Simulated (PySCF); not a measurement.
# dimethylformamide (C3H7NO): spin-spin couplings and electronic excitations at several levels of theory, part 3 of 4

PySCF 2.14.0. Atoms count from 0. The steps go on from the part before.

## 8. Indirect couplings: B3LYP/6-31G*

The job: settings as JSON, then the geometry in Å.

```
{"job": {"kind": "j", "xc": "B3LYP", "basis": "6-31G*"}, "charge": 0, "multiplicity": 1}
C      1.334553     0.049176     0.320822
N     -0.052307     0.127550    -0.040072
C     -0.838697    -1.076723     0.011317
C     -0.630795     1.298559    -0.420917
O     -1.789433     1.442590    -0.735754
H      1.793010     1.046006     0.248052
H      1.461632    -0.312165     1.356567
H      1.889040    -0.634829    -0.345639
H     -1.865552    -0.821319    -0.280163
H     -0.444330    -1.839885    -0.681456
H     -0.844344    -1.503404     1.028987
H      0.102694     2.141695    -0.410749
```

With the program's defaults for keys left out, this is: B3LYP/6-31G* indirect spin-spin coupling, non-relativistic, gas phase.

What it wrote:

```text
coarse grid: 9752 points
cycle   1  E = -248.3965000176  dE =  6.523e-01  |g| = 8.541e-01  |ddm| = 3.140e+00
cycle   2  E = -247.6454060982  dE =  7.511e-01  |g| = 2.058e+00  |ddm| = 3.220e+00
cycle   3  E = -248.5413932207  dE = -8.960e-01  |g| = 1.807e-01  |ddm| = 2.616e+00
cycle   4  E = -248.5469899235  dE = -5.597e-03  |g| = 1.112e-01  |ddm| = 2.856e-01
cycle   5  E = -248.5496987588  dE = -2.709e-03  |g| = 2.774e-02  |ddm| = 1.068e-01
cycle   6  E = -248.5498635153  dE = -1.648e-04  |g| = 6.144e-03  |ddm| = 2.323e-02
cycle   7  E = -248.5498713427  dE = -7.827e-06  |g| = 1.299e-03  |ddm| = 5.565e-03
final grid: 93432 points
cycle   8  E = -248.5069931241  dE = -1.188e-05  |g| = 6.626e-03  |ddm| = 1.714e-02
cycle   9  E = -248.5069702588  dE =  2.287e-05  |g| = 1.224e-02  |ddm| = 1.699e-02
cycle  10  E = -248.5070030394  dE = -3.278e-05  |g| = 2.337e-03  |ddm| = 1.203e-02
cycle  11  E = -248.5070041609  dE = -1.121e-06  |g| = 1.748e-04  |ddm| = 1.942e-03
cycle  12  E = -248.5070041658  dE = -4.989e-09  |g| = 9.635e-05  |ddm| = 1.967e-04
cycle  13  E = -248.5070041677  dE = -1.901e-09  |g| = 1.855e-05  |ddm| = 6.648e-05
cycle  14  E = -248.5070041678  dE = -6.492e-11  |g| = 6.140e-06  |ddm| = 2.209e-05
converged SCF energy = -248.5070041678

Indirect spin-spin couplings (Hz)
  i      j    bonds     total        FC       PSO       DSO        SD
  0 C    1 N    1    -19.328   -19.020     0.234    -0.102    -0.439
  0 C    2 C    2      1.069     1.264    -0.153    -0.042         -
  0 C    3 C    2      4.090     4.325    -0.210    -0.024         -
  0 C    4 O    3      0.785     0.375     0.344     0.067         -
  0 C    5 H    1    144.603   143.250     0.585     0.769         -
  0 C    6 H    1    150.260   148.948     0.560     0.752         -
  0 C    7 H    1    150.435   149.125     0.558     0.751         -
  0 C    8 H    3      7.171     7.417     0.305    -0.551         -
  0 C    9 H    3      0.904     0.948     0.040    -0.085         -
  0 C   10 H    3      1.046     1.085     0.035    -0.075         -
  0 C   11 H    3      2.190     2.163    -0.066     0.092         -
  1 N    2 C    1    -17.937   -17.631     0.242    -0.105    -0.443
  1 N    3 C    1    -19.509   -22.339     3.055    -0.133    -0.092
  1 N    4 O    2      0.613     2.373    -2.694    -0.016     0.950
  1 N    5 H    2      0.741     0.844    -0.116     0.029    -0.016
  1 N    6 H    2      0.176     0.256    -0.114     0.035    -0.000
  1 N    7 H    2      0.156     0.232    -0.113     0.036     0.001
  1 N    8 H    2      0.867     1.008    -0.144     0.002    -0.000
  1 N    9 H    2      0.350     0.443    -0.123     0.029     0.000
  1 N   10 H    2      0.341     0.436    -0.123     0.028    -0.001
  1 N   11 H    2    -16.015   -16.525     0.442     0.041     0.028
  2 C    3 C    2      0.197     0.370    -0.141    -0.032         -
  2 C    4 O    3     -1.113    -1.457     0.335     0.008         -
  2 C    5 H    3      6.352     6.620     0.285    -0.553         -
  2 C    6 H    3      0.972     1.023     0.022    -0.072         -
  2 C    7 H    3      0.822     0.878     0.026    -0.082         -
  2 C    8 H    1    152.099   150.880     0.402     0.818         -
  2 C    9 H    1    149.228   147.857     0.590     0.781         -
  2 C   10 H    1    149.158   147.785     0.591     0.782         -
  2 C   11 H    3      2.983     3.242     0.321    -0.579         -
  3 C    4 O    1      8.948    -1.850    10.894    -0.096         -
  3 C    5 H    3      5.759     5.890    -0.357     0.226         -
  3 C    6 H    3      2.919     3.128     0.124    -0.334         -
  3 C    7 H    3      2.738     2.947     0.118    -0.327         -
  3 C    8 H    3      2.868     3.228    -0.461     0.101         -
  3 C    9 H    3      2.201     2.417     0.154    -0.369         -
  3 C   10 H    3      2.266     2.483     0.159    -0.376         -
  3 C   11 H    1    190.442   189.700    -0.548     1.290         -
  4 O    5 H    4      0.421    -0.039     0.262     0.198         -
  4 O    6 H    4     -0.741    -0.977     0.014     0.221         -
  4 O    7 H    4     -0.755    -0.992     0.017     0.221         -
  4 O    8 H    4      0.348     0.182     0.377    -0.211         -
  4 O    9 H    4     -0.519    -0.777     0.099     0.159         -
  4 O   10 H    4     -0.510    -0.769     0.097     0.163         -
  4 O   11 H    2     -4.994    -6.810     1.461     0.355         -
  5 H    6 H    2    -15.882   -14.791     1.186    -2.277         -
  5 H    7 H    2    -15.743   -14.650     1.194    -2.287         -
  5 H    8 H    4      1.916     2.666     1.229    -1.979         -
  5 H    9 H    4     -0.825    -0.108     1.014    -1.732         -
  5 H   10 H    4     -0.752    -0.041     1.001    -1.712         -
  5 H   11 H    4      0.441    -0.497    -1.563     2.501         -
  6 H    7 H    2    -12.708   -11.693     1.262    -2.277         -
  6 H    8 H    4     -0.689     0.017     0.986    -1.691         -
  6 H   11 H    4     -0.975    -0.480     0.594    -1.089         -
  7 H    8 H    4     -0.766    -0.054     0.999    -1.710         -
  7 H   11 H    4     -0.967    -0.484     0.571    -1.054         -
  8 H    9 H    2    -15.752   -14.663     1.131    -2.220         -
  8 H   10 H    2    -15.717   -14.622     1.133    -2.228         -
  8 H   11 H    4     -1.043    -0.117     1.157    -2.083         -
  9 H   10 H    2    -13.265   -12.248     1.252    -2.269         -
  9 H   11 H    4     -1.207    -0.485     1.127    -1.850         -
 10 H   11 H    4     -1.160    -0.438     1.130    -1.852         -
```

Wall time 5.7 s (1 thread of Arm Neoverse V1, shared host); peak memory 0.48 GiB.

The basis is not made for couplings: without tight functions at the nuclei these values are rough.

This run: J(C3,H11) 190.4 Hz, J(C2,H8) 150.2 Hz, J(C0,H5) 148.4 Hz (means over like pairs).

## 9. Excited states and response: HF/def2-SVPD

Settings changed since step 8:

```diff
@@ -1,2 +1,2 @@
-{"job": {"kind": "j", "xc": "B3LYP", "basis": "6-31G*"}, "charge": 0, "multiplicity": 1}
+{"job": {"kind": "uv", "xc": "HF", "basis": "def2-SVPD", "ip": true}, "charge": 0, "multiplicity": 1}
 C      1.334553     0.049176     0.320822
```

With the program's defaults for keys left out, this is: TDDFT HF/def2-SVPD, vertical, gas phase, core orbitals frozen in the response.

What it wrote:

```text
final grid: 93432 points
cycle   1  E = -246.6657686305  dE =  9.932e-01  |g| = 7.847e-01  |ddm| = 4.074e+00
cycle   2  E = -246.7405570165  dE = -7.479e-02  |g| = 6.422e-01  |ddm| = 1.348e+00
cycle   3  E = -246.8189832174  dE = -7.843e-02  |g| = 7.351e-02  |ddm| = 6.691e-01
cycle   4  E = -246.8211332765  dE = -2.150e-03  |g| = 2.304e-02  |ddm| = 1.595e-01
cycle   5  E = -246.8213664418  dE = -2.332e-04  |g| = 7.794e-03  |ddm| = 5.205e-02
cycle   6  E = -246.8214259205  dE = -5.948e-05  |g| = 4.007e-03  |ddm| = 3.153e-02
cycle   7  E = -246.8214367266  dE = -1.081e-05  |g| = 1.452e-03  |ddm| = 1.150e-02
cycle   8  E = -246.8214379927  dE = -1.266e-06  |g| = 3.468e-04  |ddm| = 3.821e-03
cycle   9  E = -246.8214380738  dE = -8.102e-08  |g| = 8.911e-05  |ddm| = 1.003e-03
cycle  10  E = -246.8214380784  dE = -4.673e-09  |g| = 2.830e-05  |ddm| = 2.525e-04
cycle  11  E = -246.8214380789  dE = -4.898e-10  |g| = 8.231e-06  |ddm| = 6.631e-05
converged SCF energy = -246.8214380789

Static polarisability (au): isotropic 47.158, principal 36.978 48.176 56.322

Singlet excitations
state   eV       nm        f      main configurations
  1   6.5662    188.8   0.00129   H-1->L+3 0.60, H-1->L+6 0.18, H-1->L+12 0.11
  2   7.9505    155.9   0.29310   H->L+3 0.66, H->L+6 0.18
  3   7.9587    155.8   0.04210   H->L 0.83
  4   9.1639    135.3   0.00183   H->L+1 0.57, H->L+2 0.27
  5   9.2473    134.1   0.01748   H->L+2 0.64, H->L+1 0.27
  6   9.4191    131.6   0.02914   H-1->L 0.45, H-1->L+2 0.39
  7   9.7545    127.1   0.00337   H->L+4 0.59, H->L+5 0.21
  8  10.2188    121.3   0.00141   H->L+5 0.47, H->L+4 0.20, H->L+9 0.15
  9  10.3252    120.1   0.01939   H->L+6 0.65, H->L+3 0.24
 10  10.5362    117.7   0.10050   H-1->L+1 0.38, H-1->L+4 0.29, H-1->L+5 0.10

Triplet excitations (Tamm-Dancoff, eV): 5.5409 6.0850 7.7049 8.5361
Vertical ionisation energy (delta-SCF) = 8.0128 eV
```

Run time: 7 s. Hardware: 1 thread of Arm Neoverse V1, shared host; peak memory 0.64 GiB.

The orbitals next to the gap, with their largest atomic shares:

| orbital | eV | atoms |
| --- | --- | --- |
| HOMO−3 | -14.72 | C2 35 %, H8 20 %, C0 14 % |
| HOMO−2 | -14.62 | O4 45 %, C3 23 %, C2 10 % |
| HOMO−1 | -11.78 | O4 66 %, C3 15 %, H11 8 % |
| HOMO | -10.34 | N1 43 %, O4 23 %, C0 7 % |
| LUMO | 2.39 | C0 30 %, C3 13 %, C2 13 % |
| LUMO+1 | 3.28 | C2 24 %, C0 12 %, H9 10 % |
| LUMO+2 | 3.38 | C3 29 %, H11 19 %, O4 15 % |

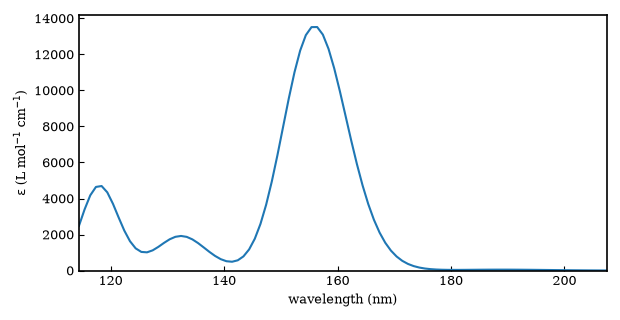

Absorption spectrum: each of the 10 states is a Gaussian band of 0.4 eV half-width at 1/e. Beyond the last state computed it falls off for lack of states.

Ground-state properties from the same run:

| property | computed | measured |
| --- | --- | --- |
| dipole moment (D) | 4.26 | 3.82 |
| polarisability (Å³) | 6.99 | 7.81 |
| HOMO–LUMO gap (eV) | 12.73 | – |
| −ε(HOMO) (eV) | 10.34 | – |

Measured: gas; NIST CCCBDB Release 22 (SRD 101), experimental dipoles; gas; NIST CCCBDB Release 22 (SRD 101), experimental polarizabilities.

## 10. Ultraviolet spectrum: LDA/def2-SVPD

Settings changed since step 9:

```diff
@@ -1,2 +1,2 @@
-{"job": {"kind": "uv", "xc": "HF", "basis": "def2-SVPD", "ip": true}, "charge": 0, "multiplicity": 1}
+{"job": {"kind": "uv", "xc": "LDA", "basis": "def2-SVPD", "ip": true}, "charge": 0, "multiplicity": 1}
 C      1.334553     0.049176     0.320822
```

Level: TDDFT LDA/def2-SVPD, vertical, gas phase, core orbitals frozen in the response.

What it wrote:

```text
coarse grid: 9752 points
cycle   1  E = -246.0513952398  dE =  5.127e-01  |g| = 8.591e-01  |ddm| = 4.818e+00
cycle   2  E = -244.3344229105  dE =  1.717e+00  |g| = 2.756e+00  |ddm| = 1.531e+01
cycle   3  E = -246.1825745153  dE = -1.848e+00  |g| = 3.313e-01  |ddm| = 1.501e+01
cycle   4  E = -246.1978542412  dE = -1.528e-02  |g| = 2.418e-01  |ddm| = 5.508e-01
cycle   5  E = -246.2107589699  dE = -1.290e-02  |g| = 7.785e-02  |ddm| = 2.702e-01
cycle   6  E = -246.2119885537  dE = -1.230e-03  |g| = 1.751e-02  |ddm| = 7.802e-02
cycle   7  E = -246.2120580912  dE = -6.954e-05  |g| = 3.508e-03  |ddm| = 2.162e-02
cycle   8  E = -246.2120607012  dE = -2.610e-06  |g| = 1.146e-03  |ddm| = 5.454e-03
final grid: 93432 points
cycle   9  E = -246.2715375370  dE = -4.506e-05  |g| = 3.232e-03  |ddm| = 9.024e-02
cycle  10  E = -246.2715338588  dE =  3.678e-06  |g| = 5.005e-03  |ddm| = 9.860e-03
cycle  11  E = -246.2715398027  dE = -5.944e-06  |g| = 1.687e-03  |ddm| = 5.935e-03
cycle  12  E = -246.2715403947  dE = -5.920e-07  |g| = 3.736e-04  |ddm| = 1.678e-03
cycle  13  E = -246.2715404161  dE = -2.145e-08  |g| = 1.690e-04  |ddm| = 5.236e-04
cycle  14  E = -246.2715404218  dE = -5.703e-09  |g| = 3.127e-05  |ddm| = 1.736e-04
cycle  15  E = -246.2715404221  dE = -2.141e-10  |g| = 3.890e-06  |ddm| = 4.323e-05
converged SCF energy = -246.2715404221

Static polarisability (au): isotropic 54.548, principal 40.875 56.438 66.330

Singlet excitations
state   eV       nm        f      main configurations
  1   5.4885    225.9   0.00112   H->L 0.80, H-1->L 0.20
  2   5.8273    212.8   0.01979   H->L+1 0.67, H-1->L+1 0.32
  3   5.8354    212.5   0.01146   H-1->L+1 0.67, H->L+1 0.30
  4   6.4669    191.7   0.19994   H-1->L 0.66, H->L 0.17
  5   6.7921    182.5   0.00617   H-1->L+2 0.71, H->L+2 0.29
  6   6.8212    181.8   0.02256   H->L+2 0.69, H-1->L+2 0.28
  7   7.0084    176.9   0.00215   H-1->L+3 0.76, H->L+3 0.24
  8   7.0749    175.2   0.06218   H->L+3 0.69, H-1->L+3 0.22
  9   7.4965    165.4   0.00884   H->L+4 0.87, H-1->L+4 0.13
 10   7.5289    164.7   0.00039   H-1->L+4 0.86, H->L+4 0.13

Triplet excitations (Tamm-Dancoff, eV): 4.8498 5.0481 5.7632 5.7835
Vertical ionisation energy (delta-SCF) = 10.0513 eV
```

Run time: 24 s. Hardware: 1 thread of Arm Neoverse V1, shared host; peak memory 0.46 GiB.

In short: HOMO -6.09 eV, LUMO -0.83 eV; lowest singlet 5.49 eV.

## 11. Excited states and response: PBE/def2-SVPD

Settings changed since step 10:

```diff
@@ -1,2 +1,2 @@
-{"job": {"kind": "uv", "xc": "LDA", "basis": "def2-SVPD", "ip": true}, "charge": 0, "multiplicity": 1}
+{"job": {"kind": "uv", "xc": "PBE", "basis": "def2-SVPD", "ip": true}, "charge": 0, "multiplicity": 1}
 C      1.334553     0.049176     0.320822
```

With the program's defaults for keys left out, this is: TDDFT PBE/def2-SVPD, vertical, gas phase, core orbitals frozen in the response.

What it wrote:

```text
coarse grid: 9752 points
cycle   1  E = -247.8393419056  dE =  5.209e-01  |g| = 8.556e-01  |ddm| = 4.730e+00
cycle   2  E = -246.0672632066  dE =  1.772e+00  |g| = 2.773e+00  |ddm| = 2.227e+01
cycle   3  E = -247.9719599384  dE = -1.905e+00  |g| = 3.043e-01  |ddm| = 2.200e+01
cycle   4  E = -247.9824517761  dE = -1.049e-02  |g| = 2.454e-01  |ddm| = 5.343e-01
cycle   5  E = -247.9961784944  dE = -1.373e-02  |g| = 7.158e-02  |ddm| = 2.681e-01
cycle   6  E = -247.9972132035  dE = -1.035e-03  |g| = 1.774e-02  |ddm| = 7.351e-02
cycle   7  E = -247.9972842413  dE = -7.104e-05  |g| = 3.241e-03  |ddm| = 2.027e-02
cycle   8  E = -247.9972865348  dE = -2.293e-06  |g| = 1.009e-03  |ddm| = 5.192e-03
final grid: 93432 points
cycle   9  E = -248.0466924009  dE =  2.718e-06  |g| = 1.797e-02  |ddm| = 1.092e-01
cycle  10  E = -248.0461911647  dE =  5.012e-04  |g| = 5.206e-02  |ddm| = 5.729e-02
cycle  11  E = -248.0467518541  dE = -5.607e-04  |g| = 6.527e-03  |ddm| = 4.641e-02
cycle  12  E = -248.0467619616  dE = -1.011e-05  |g| = 5.346e-04  |ddm| = 6.431e-03
cycle  13  E = -248.0467620216  dE = -6.003e-08  |g| = 2.241e-04  |ddm| = 7.279e-04
cycle  14  E = -248.0467620323  dE = -1.069e-08  |g| = 3.615e-05  |ddm| = 2.422e-04
cycle  15  E = -248.0467620326  dE = -2.987e-10  |g| = 1.189e-05  |ddm| = 5.921e-05
converged SCF energy = -248.0467620326

Static polarisability (au): isotropic 53.862, principal 40.283 55.668 65.635

Singlet excitations
state   eV       nm        f      main configurations
  1   5.5320    224.1   0.00096   H->L 0.97
  2   5.7448    215.8   0.00624   H->L+1 0.98
  3   5.7619    215.2   0.02207   H-1->L+1 1.00
  4   6.5060    190.6   0.19411   H-1->L 0.80
  5   6.6872    185.4   0.00902   H->L+2 0.68, H-1->L+2 0.32
  6   6.6930    185.2   0.00876   H-1->L+2 0.68, H->L+2 0.31
  7   6.9039    179.6   0.00250   H-1->L+3 0.96
  8   6.9680    177.9   0.07334   H->L+3 0.87
  9   7.4724    165.9   0.00842   H->L+4 0.99
 10   7.5059    165.2   0.00023   H-1->L+4 0.98

Triplet excitations (Tamm-Dancoff, eV): 4.8232 5.0249 5.6638 5.6871
Vertical ionisation energy (delta-SCF) = 9.7846 eV
```

It took 78 s on 1 thread of Arm Neoverse V1, shared host; peak memory 0.48 GiB.

In short: HOMO -5.93 eV, LUMO -0.59 eV; lowest singlet 5.53 eV.

## 12. Excited states and response: B3LYP/def2-SVPD

Settings changed since step 11:

```diff
@@ -1,2 +1,2 @@
-{"job": {"kind": "uv", "xc": "PBE", "basis": "def2-SVPD", "ip": true}, "charge": 0, "multiplicity": 1}
+{"job": {"kind": "uv", "xc": "B3LYP", "basis": "def2-SVPD", "ip": true}, "charge": 0, "multiplicity": 1}
 C      1.334553     0.049176     0.320822
```

With the program's defaults for keys left out, this is: TDDFT B3LYP/def2-SVPD, vertical, gas phase, core orbitals frozen in the response.

What it wrote:

```text
coarse grid: 9752 points
cycle   1  E = -248.1637733215  dE =  6.009e-01  |g| = 8.212e-01  |ddm| = 4.767e+00
cycle   2  E = -247.3897117250  dE =  7.741e-01  |g| = 2.072e+00  |ddm| = 4.220e+00
cycle   3  E = -248.2991033467  dE = -9.094e-01  |g| = 1.553e-01  |ddm| = 3.631e+00
cycle   4  E = -248.3021377606  dE = -3.034e-03  |g| = 1.169e-01  |ddm| = 2.795e-01
cycle   5  E = -248.3052045390  dE = -3.067e-03  |g| = 2.424e-02  |ddm| = 1.226e-01
cycle   6  E = -248.3053267533  dE = -1.222e-04  |g| = 6.309e-03  |ddm| = 2.889e-02
cycle   7  E = -248.3053348660  dE = -8.113e-06  |g| = 1.255e-03  |ddm| = 7.281e-03
final grid: 93432 points
cycle   8  E = -248.3512397392  dE = -3.098e-05  |g| = 6.240e-03  |ddm| = 8.321e-02
cycle   9  E = -248.3512141120  dE =  2.563e-05  |g| = 1.265e-02  |ddm| = 1.700e-02
cycle  10  E = -248.3512481967  dE = -3.408e-05  |g| = 1.845e-03  |ddm| = 1.128e-02
cycle  11  E = -248.3512489130  dE = -7.163e-07  |g| = 1.591e-04  |ddm| = 1.796e-03
cycle  12  E = -248.3512489157  dE = -2.644e-09  |g| = 1.278e-04  |ddm| = 3.038e-04
cycle  13  E = -248.3512489190  dE = -3.311e-09  |g| = 1.671e-05  |ddm| = 1.220e-04
cycle  14  E = -248.3512489190  dE = -5.679e-11  |g| = 5.899e-06  |ddm| = 2.705e-05
converged SCF energy = -248.3512489190

Static polarisability (au): isotropic 51.958, principal 39.379 53.365 63.131

Singlet excitations
state   eV       nm        f      main configurations
  1   5.7050    217.3   0.00109   H-1->L+1 0.99
  2   6.2359    198.8   0.02478   H->L 0.99
  3   6.6180    187.3   0.06850   H-1->L 0.65, H->L+1 0.31
  4   6.8965    179.8   0.18421   H->L+1 0.62, H-1->L 0.33
  5   7.2017    172.2   0.00573   H->L+2 0.98
  6   7.3692    168.2   0.00303   H->L+3 0.98
  7   7.6134    162.8   0.03479   H-1->L+2 0.92
  8   7.7084    160.8   0.02997   H-1->L+3 0.89
  9   7.9512    155.9   0.00006   H->L+4 0.98
 10   8.3311    148.8   0.00036   H->L+6 0.95

Triplet excitations (Tamm-Dancoff, eV): 4.9610 5.2113 6.1459 6.6130
Vertical ionisation energy (delta-SCF) = 9.3230 eV
```

Wall time 45 s (1 thread of Arm Neoverse V1, shared host); peak memory 0.68 GiB.

In short: HOMO -7.01 eV, LUMO 0.16 eV; lowest singlet 5.71 eV.

## 13. Ultraviolet spectrum: PBE0/def2-SVPD

Settings changed since step 12:

```diff
@@ -1,2 +1,2 @@
-{"job": {"kind": "uv", "xc": "B3LYP", "basis": "def2-SVPD", "ip": true}, "charge": 0, "multiplicity": 1}
+{"job": {"kind": "uv", "xc": "PBE0", "basis": "def2-SVPD", "ip": true}, "charge": 0, "multiplicity": 1}
 C      1.334553     0.049176     0.320822
```

Method: TDDFT PBE0/def2-SVPD, vertical, gas phase, core orbitals frozen in the response.

What it wrote:

```text
coarse grid: 9752 points
cycle   1  E = -247.8991721028  dE =  6.154e-01  |g| = 7.713e-01  |ddm| = 4.396e+00
cycle   2  E = -247.3332693751  dE =  5.659e-01  |g| = 1.824e+00  |ddm| = 3.096e+00
cycle   3  E = -248.0220776696  dE = -6.888e-01  |g| = 1.127e-01  |ddm| = 2.467e+00
cycle   4  E = -248.0236904191  dE = -1.613e-03  |g| = 8.466e-02  |ddm| = 2.043e-01
cycle   5  E = -248.0252962109  dE = -1.606e-03  |g| = 1.698e-02  |ddm| = 8.834e-02
cycle   6  E = -248.0253562348  dE = -6.002e-05  |g| = 4.590e-03  |ddm| = 2.075e-02
cycle   7  E = -248.0253604797  dE = -4.245e-06  |g| = 9.359e-04  |ddm| = 5.223e-03
final grid: 93432 points
cycle   8  E = -248.0617629279  dE = -1.166e-05  |g| = 1.118e-02  |ddm| = 7.373e-02
cycle   9  E = -248.0616847488  dE =  7.818e-05  |g| = 2.260e-02  |ddm| = 2.793e-02
cycle  10  E = -248.0617886977  dE = -1.039e-04  |g| = 1.980e-03  |ddm| = 1.944e-02
cycle  11  E = -248.0617895771  dE = -8.793e-07  |g| = 1.160e-04  |ddm| = 1.911e-03
cycle  12  E = -248.0617895799  dE = -2.856e-09  |g| = 6.445e-05  |ddm| = 2.870e-04
cycle  13  E = -248.0617895809  dE = -9.925e-10  |g| = 1.568e-05  |ddm| = 8.809e-05
converged SCF energy = -248.0617895809

Static polarisability (au): isotropic 51.367, principal 38.927 52.778 62.395

Singlet excitations
state   eV       nm        f      main configurations
  1   5.7796    214.5   0.00110   H-1->L+1 0.98
  2   6.4975    190.8   0.02619   H->L 0.98
  3   6.8454    181.1   0.16619   H->L+1 0.67, H-1->L 0.27
  4   7.1526    173.3   0.09903   H-1->L 0.69, H->L+1 0.27
  5   7.4937    165.5   0.00602   H->L+2 0.97
  6   7.6376    162.3   0.00341   H->L+3 0.97
  7   7.9652    155.7   0.04976   H-1->L+2 0.73, H-1->L+3 0.24
  8   8.0407    154.2   0.01517   H-1->L+3 0.69, H-1->L+2 0.24
  9   8.2028    151.1   0.00018   H->L+4 0.97
 10   8.5828    144.5   0.00033   H->L+6 0.91

Triplet excitations (Tamm-Dancoff, eV): 4.9985 5.2441 6.3794 6.9338
Vertical ionisation energy (delta-SCF) = 9.2723 eV
```

It took 44 s on 1 thread of Arm Neoverse V1, shared host; peak memory 0.68 GiB.

This run: HOMO -7.20 eV, LUMO 0.47 eV; lowest singlet 5.78 eV.

[end of part 3 of 4]
